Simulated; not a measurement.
**W16F: geometry relaxation (part 1 of 3)**

- system: W16F (slab, 17 atoms in the cell)
- method: DFT PBE+D3(BJ), scalar-relativistic, plane waves, PAW, no spin polarisation

The structure derives from an entry of the Crystallography Open Database. The input holds or restrains some coordinates. Forces given for the steps count only the free coordinates. It belongs to a series of runs on one base structure; here: F put at a top W site.

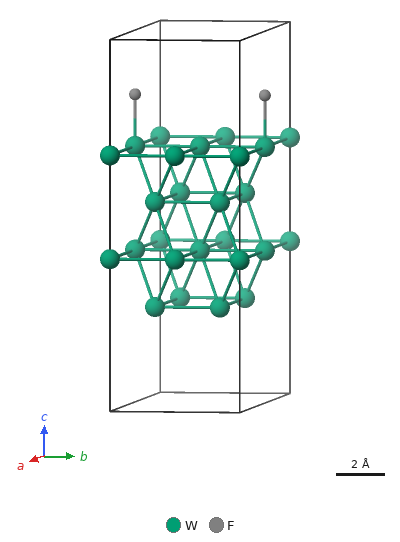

The starting structure (ball-and-stick view of the cell of the calculation, with the vacuum cut short, seen slightly off an axis). An atom can appear more than once, as a periodic image. Near neighbours in the periodic cell (some may lie outside the picture): W has 6 W at 2.69 to 2.74 Å; W has 8 W at 2.69 to 2.75 Å; W has 1 F at 2.20 Å and 6 W at 2.69 to 2.74 Å; F has 1 W at 2.20 Å.

Input
```yaml
crystal:
  lattice:
    - [5.4721979601, 0.0, 0.0]
    - [-1.8240659867, 5.1592377141, 0.0]
    - [0.0, 0.0, 25.7020463869]
  atoms:
    - { symbol: W, position: [0.25, 0.25, 0.3307129662] }
    - { symbol: W, position: [0.25, 0.75, 0.3307129662] }
    - { symbol: W, position: [0.75, 0.25, 0.3307129662] }
    - { symbol: W, position: [0.75, 0.75, 0.3307129662] }
    - { symbol: W, position: [0.5, 0.5, 0.4176327169] }
    - { symbol: W, position: [0.5, 0.0, 0.4176327169] }
    - { symbol: W, position: [0.0, 0.5, 0.4176327169] }
    - { symbol: W, position: [0.0, 0.0, 0.4176327169] }
    - { symbol: W, position: [0.75, 0.75, 0.5050219001] }
    - { symbol: W, position: [0.75, 0.25, 0.5050219001] }
    - { symbol: W, position: [0.25, 0.75, 0.5050219001] }
    - { symbol: W, position: [0.25, 0.25, 0.5050219001] }
    - { symbol: W, position: [0.0, 0.0, 0.5896399818] }
    - { symbol: W, position: [0.0, 0.5, 0.5896399818] }
    - { symbol: W, position: [0.5, 0.0, 0.5896399818] }
    - { symbol: W, position: [0.5, 0.5, 0.5896399818] }
    - { symbol: F, position: [0.5, 0.0, 0.6752362789] }
basis:
  ecutwfc: 420
kpoints:
  mp_grid: { grid: [6, 6, 1] }
hamiltonian:
  xc: pbe
  dispersion: d3bj
scf:
  occupations: { method: gaussian, width: 0.1 }
output:
  forces: true
  eigenvalues: true
  write_density: true
  write_potential: true
  elf: true
  volumetric_format: npy
relax:
  adjacent_minimum: "off"
  f_tol: 0.03
  max_steps: 70
  constraints: [{ sites: [0, 1, 2, 3, 4, 5, 6, 7] }]
efield:
  axis: 3
  dipole_correction: true
  ramp_width: 0.04
```

Machine: 2 threads of Intel Xeon @ 2.50GHz (Skylake/Cascade Lake), 32 GiB of memory available, shared host.

Launched with:
```bash
dft run input.yaml --threads 2 --pin off --max-ram 5120MiB --backend cpu --events-out ev --progress --plain --runs-dir out
```

Log
```
Engine: dft, x86_64-unknown-linux-gnu
Pseudopotentials: kind: paw
Pseudopotential: W, paw, valence charge 14, recommended cutoff 420 eV (normal), W.paw
Pseudopotential: F, paw, valence charge 7, recommended cutoff 420 eV (normal), F.paw
Functional definition: PBE
  parameter kappa = 0.804
  parameter beta = 0.06672455060314922
  exchange = pbe_x(kappa = kappa, mu = beta*pi^2/3)
  correlation = pbe_c(beta = beta)
Crystal: 17 atoms, lattice volume = 725.630 Å³
Basis set: ecut = 420 eV, 14177 PW (Γ), exchange–correlation on 80×80×360 points (8 copies of the dense FFT grid, shifted against one another)
Bands: 139, of which v1, the nominal top of the filled ones, is band 116 counted from 1 (115 counted from 0)
Symmetry: 4 space group operations
Space group: Cmm2 (ITA 35), of the structure as read, at distance tolerance 9.0e-5 Å
k-points: 13 of 36
Non-local potential: W, projectors of the file, l = 0: 3, l = 1: 2, l = 2: 2, l = 3: 1
Non-local potential: F, projectors of the file, l = 0: 2, l = 1: 2, l = 2: 1
PAW form: soft (Blöchl's): semilocal exchange-correlation on the pseudo side does not see the compensation charge
PAW one-centre angular grid: W, 590 points (default); XC on 64 Gauss nodes
PAW one-centre angular grid: F, 110 points (default); XC on 64 Gauss nodes
Initial density: superposition of atomic densities (neutral atoms: chi_scale 0, normalization atom), corrected by the library's trained network
Initial wavefunctions: pseudopotential atomic-orbital guess
Functional: x = pbe(κ = 0.804, μ = 0.2195149727645171), c = pbe(β = 0.06672455060314922)
SCF iter   1: F=—  HF=-166962.976987 eV  |F-HF|=—  |Δ(HF+E_count)|=         —  Δρ=1.16e-2  dr2=1.28e1  ethr=1.77e-3  p=-0.251 e·Å  D=-6.27e-2 V/Å  ΔV_dip=1.61 eV  dr2_dipole=7.19e-1  V_vac-E_F(+/−)=6.59/4.98 eV  ⟨swp⟩=9.9  Hψ=9198  notcnv=0
efield: sawtooth ramp at fractional position 0.9830 (placed from the atoms, in the widest stretch of the axis that holds none; the zero of the levels goes with the place), width 0.0400; the density the first Hamiltonian is built on has a dipole p = -0.251 e·Å; the dipole correction subtracts the counter field D = -6.27e-2 V/Å, which shifts the + side's vacuum level by +1.61 eV against the − side's; the planar-averaged density in the ramp window peaks in size at 2.0e-5 e/Å³
preconditioner: auto → LDOS  [metal: Δε(μ)=0.027 eV  Ē_g=4.675 eV  σ=0.100 eV  W_gap=0.15  n_scr=126 (ndim 8)  ℏωp=13.9 eV  f_vac=0.570  D(μ)=12.33/eV (n_scr^D=76)  β→1.0]
SCF iter   2: F=—  HF=-166962.566574 eV  |F-HF|=—  |Δ(HF+E_count)|=   4.10e-1  Δρ=7.13e-3  dr2=2.64e0  ethr=1.77e-3  p=-0.198 e·Å  D=-4.93e-2 V/Å  ΔV_dip=1.27 eV  dr2_dipole=2.12e-2  V_vac-E_F(+/−)=6.19/4.92 eV  ⟨swp⟩=3.0  Hψ=2596  notcnv=0  defer=177
SCF iter   3: F=—  HF=-166962.411602 eV  |F-HF|=—  |Δ(HF+E_count)|=   1.55e-1  Δρ=9.74e-4  dr2=3.09e-2  ethr=1.14e-3  p=-0.221 e·Å  D=-5.50e-2 V/Å  ΔV_dip=1.41 eV  dr2_dipole=1.17e-3  V_vac-E_F(+/−)=6.34/4.93 eV  ⟨swp⟩=2.2  Hψ=2195  notcnv=0  defer=177
SCF iter   4: F=—  HF=-166962.415284 eV  |F-HF|=—  |Δ(HF+E_count)|=   3.68e-3  Δρ=3.94e-4  dr2=4.36e-3  ethr=1.34e-5  p=-0.215 e·Å  D=-5.36e-2 V/Å  ΔV_dip=1.38 eV  dr2_dipole=2.52e-4  V_vac-E_F(+/−)=6.32/4.94 eV  ⟨swp⟩=3.1  Hψ=2964  notcnv=0  defer=172
SCF iter   5: F=—  HF=-166962.415305 eV  |F-HF|=—  |Δ(HF+E_count)|=   2.11e-5  Δρ=1.63e-4  dr2=3.29e-4  ethr=1.89e-6  p=-0.213 e·Å  D=-5.32e-2 V/Å  ΔV_dip=1.37 eV  dr2_dipole=3.07e-5  V_vac-E_F(+/−)=6.31/4.95 eV  ⟨swp⟩=2.0  Hψ=2370  notcnv=0  defer=172
SCF iter   6: F=—  HF=-166962.415381 eV  |F-HF|=—  |Δ(HF+E_count)|=   7.67e-5  Δρ=8.06e-5  dr2=1.31e-4  ethr=1.42e-7  p=-0.212 e·Å  D=-5.30e-2 V/Å  ΔV_dip=1.36 eV  dr2_dipole=4.73e-7  V_vac-E_F(+/−)=6.31/4.95 eV  ⟨swp⟩=3.1  Hψ=3091  notcnv=0  defer=173
SCF iter   7: F=-166962.415368 eV  HF=-166962.415375 eV  |F-HF|=6.23e-6  |Δ(HF+E_count)|=   6.97e-6  Δρ=2.37e-5  dr2=1.12e-5  ethr=9.74e-9  p=-0.212 e·Å  D=-5.28e-2 V/Å  ΔV_dip=1.36 eV  dr2_dipole=3.90e-7  V_vac-E_F(+/−)=6.31/4.95 eV  ⟨swp⟩=24.6  Hψ=21308  notcnv=0
SCF 1 converged in 7 iterations: F = -166962.415368 eV  dr2 = 1.12e-5
  greatest PAW one-centre occupation: 1.000 electrons in one spin orbital (limit 2), on the W atom at site 14 (counted from 0), in its partial waves of l = 0
relax step   1: F+E_penalty+E_count = -166962.41536829 eV  Δ(F+E_penalty+E_count) = +0.000e0 eV  max|allowed force component| = 3.667e0 eV/Å  Δτ_max = 0.0000 Å  (7 SCF iters, dr2 threshold 2.25e-5 eV, accepted)
Initial density: handed on by an earlier stage of this run
Initial wavefunctions: those handed on with the density
iter 1 solved again at ethr=8.52e-4 eV; its pass at ethr=3.10e-3 eV (dr2=1.97e0 eV) is discarded
SCF iter   1: F=—  HF=-166963.236726 eV  |F-HF|=—  |Δ(HF+E_count)|=         —  Δρ=8.16e-3  dr2=1.67e0  ethr=8.52e-4  p=-0.212 e·Å  D=-5.28e-2 V/Å  ΔV_dip=1.36 eV  dr2_dipole=4.83e-1  V_vac-E_F(+/−)=6.29/4.94 eV  ⟨swp⟩=2.0  Hψ=6307  notcnv=0  defer=144
efield: sawtooth ramp at fractional position 0.9830 (handed on by an earlier solve), width 0.0400; the density the first Hamiltonian is built on has a dipole p = -0.212 e·Å; the dipole correction subtracts the counter field D = -5.28e-2 V/Å, which shifts the + side's vacuum level by +1.36 eV against the − side's; the planar-averaged density in the ramp window peaks in size at 3.9e-6 e/Å³
preconditioner: auto → LDOS  [metal: Δε(μ)=0.007 eV  Ē_g=4.738 eV  σ=0.100 eV  W_gap=0.04  n_scr=126 (ndim 8)  ℏωp=13.9 eV  f_vac=0.570  D(μ)=12.17/eV (n_scr^D=76)  β→1.0]
SCF iter   2: F=—  HF=-166963.089907 eV  |F-HF|=—  |Δ(HF+E_count)|=   1.47e-1  Δρ=4.14e-3  dr2=3.12e-1  ethr=7.23e-4  p=-0.093 e·Å  D=-2.32e-2 V/Å  ΔV_dip=0.60 eV  dr2_dipole=2.14e-3  V_vac-E_F(+/−)=5.54/4.94 eV  ⟨swp⟩=3.3  Hψ=3072  notcnv=0  defer=144
SCF iter   3: F=—  HF=-166963.070383 eV  |F-HF|=—  |Δ(HF+E_count)|=   1.95e-2  Δρ=1.99e-3  dr2=9.46e-2  ethr=1.35e-4  p=-0.108 e·Å  D=-2.68e-2 V/Å  ΔV_dip=0.69 eV  dr2_dipole=1.98e-3  V_vac-E_F(+/−)=5.63/4.95 eV  ⟨swp⟩=2.8  Hψ=3582  notcnv=0  defer=160
SCF iter   4: F=—  HF=-166963.059776 eV  |F-HF|=—  |Δ(HF+E_count)|=   1.06e-2  Δρ=4.27e-4  dr2=4.60e-3  ethr=4.09e-5  p=-0.104 e·Å  D=-2.58e-2 V/Å  ΔV_dip=0.66 eV  dr2_dipole=1.01e-3  V_vac-E_F(+/−)=5.61/4.94 eV  ⟨swp⟩=2.9  Hψ=2794  notcnv=0  defer=160
SCF iter   5: F=—  HF=-166963.060452 eV  |F-HF|=—  |Δ(HF+E_count)|=   6.76e-4  Δρ=2.42e-4  dr2=1.55e-3  ethr=1.99e-6  p=-0.103 e·Å  D=-2.58e-2 V/Å  ΔV_dip=0.66 eV  dr2_dipole=2.43e-4  V_vac-E_F(+/−)=5.60/4.94 eV  ⟨swp⟩=2.7  Hψ=3268  notcnv=0  defer=162
SCF iter   6: F=-166963.060481 eV  HF=-166963.060514 eV  |F-HF|=3.37e-5  |Δ(HF+E_count)|=   6.22e-5  Δρ=6.01e-5  dr2=6.26e-5  ethr=4.33e-8  p=-0.104 e·Å  D=-2.58e-2 V/Å  ΔV_dip=0.66 eV  dr2_dipole=8.64e-6  V_vac-E_F(+/−)=5.60/4.94 eV  ⟨swp⟩=26.8  Hψ=23357  notcnv=0
SCF 2 converged in 6 iterations: F = -166963.060481 eV  dr2 = 6.26e-5
  Residual-converged pass: ⟨swp⟩=1.0  Hψ=1859  notcnv=0  max |occ|·‖R‖ = 7.1e-9 eV (tolerance 1.0e-8 eV)  dr2=6.26e-5  dr2_onsite=6.97e-7  max |Δocc| = 4.5e-11
relax step   2: F+E_penalty+E_count = -166963.06048066 eV  Δ(F+E_penalty+E_count) = -6.451e-1 eV  max|allowed force component| = 9.264e-1 eV/Å  Δτ_max = 0.1948 Å  (6 SCF iters, dr2 threshold 1.00e-4 eV, accepted)
iter 1 solved again at ethr=1.39e-4 eV; its pass at ethr=3.10e-3 eV (dr2=3.20e-1 eV) is discarded
SCF iter   1: F=—  HF=-166963.065732 eV  |F-HF|=—  |Δ(HF+E_count)|=         —  Δρ=5.05e-3  dr2=2.69e-1  ethr=1.39e-4  p=-0.104 e·Å  D=-2.58e-2 V/Å  ΔV_dip=0.66 eV  dr2_dipole=1.63e-2  V_vac-E_F(+/−)=5.60/4.94 eV  ⟨swp⟩=2.0  Hψ=6091  notcnv=0  defer=173
efield: sawtooth ramp at fractional position 0.9830 (handed on by an earlier solve), width 0.0400; the density the first Hamiltonian is built on has a dipole p = -0.104 e·Å; the dipole correction subtracts the counter field D = -2.58e-2 V/Å, which shifts the + side's vacuum level by +0.66 eV against the − side's; the planar-averaged density in the ramp window peaks in size at 3.1e-6 e/Å³
preconditioner: auto → LDOS  [metal: Δε(μ)=0.020 eV  Ē_g=4.778 eV  σ=0.100 eV  W_gap=0.11  n_scr=126 (ndim 8)  ℏωp=13.9 eV  f_vac=0.568  D(μ)=11.17/eV (n_scr^D=62)  β→1.0]
SCF iter   2: F=—  HF=-166963.039503 eV  |F-HF|=—  |Δ(HF+E_count)|=   2.62e-2  Δρ=2.52e-3  dr2=1.59e-1  ethr=1.16e-4  p=-0.069 e·Å  D=-1.72e-2 V/Å  ΔV_dip=0.44 eV  dr2_dipole=2.68e-3  V_vac-E_F(+/−)=5.38/4.94 eV  ⟨swp⟩=2.5  Hψ=3284  notcnv=0  defer=173
SCF iter   3: F=—  HF=-166963.022577 eV  |F-HF|=—  |Δ(HF+E_count)|=   1.69e-2  Δρ=9.69e-4  dr2=1.88e-2  ethr=6.90e-5  p=-0.067 e·Å  D=-1.67e-2 V/Å  ΔV_dip=0.43 eV  dr2_dipole=3.76e-4  V_vac-E_F(+/−)=5.36/4.93 eV  ⟨swp⟩=2.1  Hψ=3482  notcnv=0  defer=173
SCF iter   4: F=—  HF=-166963.020232 eV  |F-HF|=—  |Δ(HF+E_count)|=   2.35e-3  Δρ=2.56e-4  dr2=1.30e-3  ethr=8.15e-6  p=-0.066 e·Å  D=-1.64e-2 V/Å  ΔV_dip=0.42 eV  dr2_dipole=2.11e-4  V_vac-E_F(+/−)=5.36/4.94 eV  ⟨swp⟩=3.0  Hψ=2870  notcnv=0  defer=173
SCF iter   5: F=—  HF=-166963.020547 eV  |F-HF|=—  |Δ(HF+E_count)|=   3.16e-4  Δρ=9.63e-5  dr2=1.79e-4  ethr=5.64e-7  p=-0.065 e·Å  D=-1.63e-2 V/Å  ΔV_dip=0.42 eV  dr2_dipole=1.62e-5  V_vac-E_F(+/−)=5.35/4.93 eV  ⟨swp⟩=2.3  Hψ=2990  notcnv=0  defer=173
SCF iter   6: F=-166963.020592 eV  HF=-166963.020597 eV  |F-HF|=5.44e-6  |Δ(HF+E_count)|=   5.00e-5  Δρ=3.13e-5  dr2=1.76e-5  ethr=2.32e-8  p=-0.065 e·Å  D=-1.63e-2 V/Å  ΔV_dip=0.42 eV  dr2_dipole=2.92e-6  V_vac-E_F(+/−)=5.35/4.93 eV  ⟨swp⟩=24.8  Hψ=21603  notcnv=0
SCF 3 converged in 6 iterations: F = -166963.020592 eV  dr2 = 1.76e-5
relax step   3: F+E_penalty+E_count = -166963.02059169 eV  Δ(F+E_penalty+E_count) = +3.989e-2 eV  max|allowed force component| = 1.107e0 eV/Å  Δτ_max = 0.0952 Å  (6 SCF iters, dr2 threshold 5.36e-5 eV, rejected (line search))
SCF iter   1: F=—  HF=-166963.120882 eV  |F-HF|=—  |Δ(HF+E_count)|=         —  Δρ=3.23e-3  dr2=7.78e-2  ethr=5.92e-4  p=-0.065 e·Å  D=-1.63e-2 V/Å  ΔV_dip=0.42 eV  dr2_dipole=1.46e-5  V_vac-E_F(+/−)=5.35/4.93 eV  ⟨swp⟩=4.3  Hψ=3338  notcnv=0  defer=176
efield: sawtooth ramp at fractional position 0.9830 (handed on by an earlier solve), width 0.0400; the density the first Hamiltonian is built on has a dipole p = -0.065 e·Å; the dipole correction subtracts the counter field D = -1.63e-2 V/Å, which shifts the + side's vacuum level by +0.42 eV against the − side's; the planar-averaged density in the ramp window peaks in size at 3.7e-6 e/Å³
preconditioner: auto → LDOS  [metal: Δε(μ)=0.030 eV  Ē_g=4.795 eV  σ=0.100 eV  W_gap=0.17  n_scr=126 (ndim 8)  ℏωp=13.9 eV  f_vac=0.569  D(μ)=10.87/eV (n_scr^D=62)  β→1.0]
SCF iter   2: F=—  HF=-166963.112206 eV  |F-HF|=—  |Δ(HF+E_count)|=   8.68e-3  Δρ=1.50e-3  dr2=5.07e-2  ethr=3.37e-5  p=-0.081 e·Å  D=-2.02e-2 V/Å  ΔV_dip=0.52 eV  dr2_dipole=1.75e-4  V_vac-E_F(+/−)=5.46/4.94 eV  ⟨swp⟩=3.0  Hψ=3771  notcnv=0  defer=176
SCF iter   3: F=—  HF=-166963.106045 eV  |F-HF|=—  |Δ(HF+E_count)|=   6.16e-3  Δρ=5.42e-4  dr2=5.91e-3  ethr=2.19e-5  p=-0.084 e·Å  D=-2.08e-2 V/Å  ΔV_dip=0.54 eV  dr2_dipole=2.49e-7  V_vac-E_F(+/−)=5.47/4.94 eV  ⟨swp⟩=2.1  Hψ=2956  notcnv=0  defer=176
SCF iter   4: F=—  HF=-166963.105203 eV  |F-HF|=—  |Δ(HF+E_count)|=   8.42e-4  Δρ=1.44e-4  dr2=3.48e-4  ethr=2.56e-6  p=-0.085 e·Å  D=-2.12e-2 V/Å  ΔV_dip=0.54 eV  dr2_dipole=2.35e-5  V_vac-E_F(+/−)=5.48/4.94 eV  ⟨swp⟩=3.3  Hψ=3214  notcnv=0  defer=176
SCF iter   5: F=—  HF=-166963.105217 eV  |F-HF|=—  |Δ(HF+E_count)|=   1.33e-5  Δρ=4.41e-5  dr2=4.75e-5  ethr=1.51e-7  p=-0.085 e·Å  D=-2.13e-2 V/Å  ΔV_dip=0.55 eV  dr2_dipole=9.56e-6  V_vac-E_F(+/−)=5.48/4.94 eV  ⟨swp⟩=2.5  Hψ=3132  notcnv=0  defer=176
SCF iter   6: F=—  HF=-166963.105331 eV  |F-HF|=—  |Δ(HF+E_count)|=   1.14e-4  Δρ=2.16e-5  dr2=7.57e-6  ethr=2.06e-8  p=-0.086 e·Å  D=-2.14e-2 V/Å  ΔV_dip=0.55 eV  dr2_dipole=6.40e-7  V_vac-E_F(+/−)=5.49/4.94 eV  ⟨swp⟩=2.6  Hψ=3206  notcnv=0  defer=176
SCF iter   7: F=—  HF=-166963.105332 eV  |F-HF|=—  |Δ(HF+E_count)|=   1.03e-6  Δρ=7.24e-6  dr2=7.16e-7  ethr=3.28e-9  p=-0.086 e·Å  D=-2.14e-2 V/Å  ΔV_dip=0.55 eV  dr2_dipole=1.06e-9  V_vac-E_F(+/−)=5.49/4.94 eV  ⟨swp⟩=2.8  Hψ=2376  notcnv=0  defer=176
iter 8 did not close the SCF: its close was put off until two iterations running show no level that it waits for move by more than its bar (scf_convergence_deferred on its scf_iter line)
SCF iter   8: F=-166963.105333 eV  HF=-166963.105332 eV  |F-HF|=4.50e-7  |Δ(HF+E_count)|=   5.96e-7  Δρ=2.47e-6  dr2=5.28e-8  ethr=4.33e-11  p=-0.086 e·Å  D=-2.14e-2 V/Å  ΔV_dip=0.55 eV  dr2_dipole=8.00e-10  V_vac-E_F(+/−)=5.49/4.94 eV  ⟨swp⟩=20.9  Hψ=18362  notcnv=0
iter 9 did not close the SCF: its close was put off until two iterations running show no level that it waits for move by more than its bar (scf_convergence_deferred on its scf_iter line)
SCF iter   9: F=-166963.105333 eV  HF=-166963.105333 eV  |F-HF|=8.64e-8  |Δ(HF+E_count)|=   3.77e-7  Δρ=9.76e-7  dr2=1.52e-8  ethr=2.29e-11  p=-0.086 e·Å  D=-2.14e-2 V/Å  ΔV_dip=0.55 eV  dr2_dipole=1.24e-9  V_vac-E_F(+/−)=5.49/4.94 eV  ⟨swp⟩=9.8  Hψ=13257  notcnv=0
SCF iter  10: F=-166963.105333 eV  HF=-166963.105333 eV  |F-HF|=4.86e-9  |Δ(HF+E_count)|=   9.05e-8  Δρ=3.53e-7  dr2=2.26e-9  ethr=6.60e-12  p=-0.086 e·Å  D=-2.14e-2 V/Å  ΔV_dip=0.55 eV  dr2_dipole=2.20e-10  V_vac-E_F(+/−)=5.49/4.94 eV  ⟨swp⟩=9.4  Hψ=12906  notcnv=0
SCF 4 converged in 10 iterations: F = -166963.105333 eV  dr2 = 2.26e-9
relax step   4: F+E_penalty+E_count = -166963.10533287 eV  Δ(F+E_penalty+E_count) = -4.485e-2 eV  max|allowed force component| = 1.148e-1 eV/Å  Δτ_max = 0.0463 Å  (10 SCF iters, accepted)
```

The PBE+D3(BJ) relaxation behind this (17 atoms in its input) took 7.9 min (wall time) on 2 threads of Intel Xeon Platinum 8259CL (Skylake/Cascade Lake). The machine was shared with other jobs. The program was a development build.
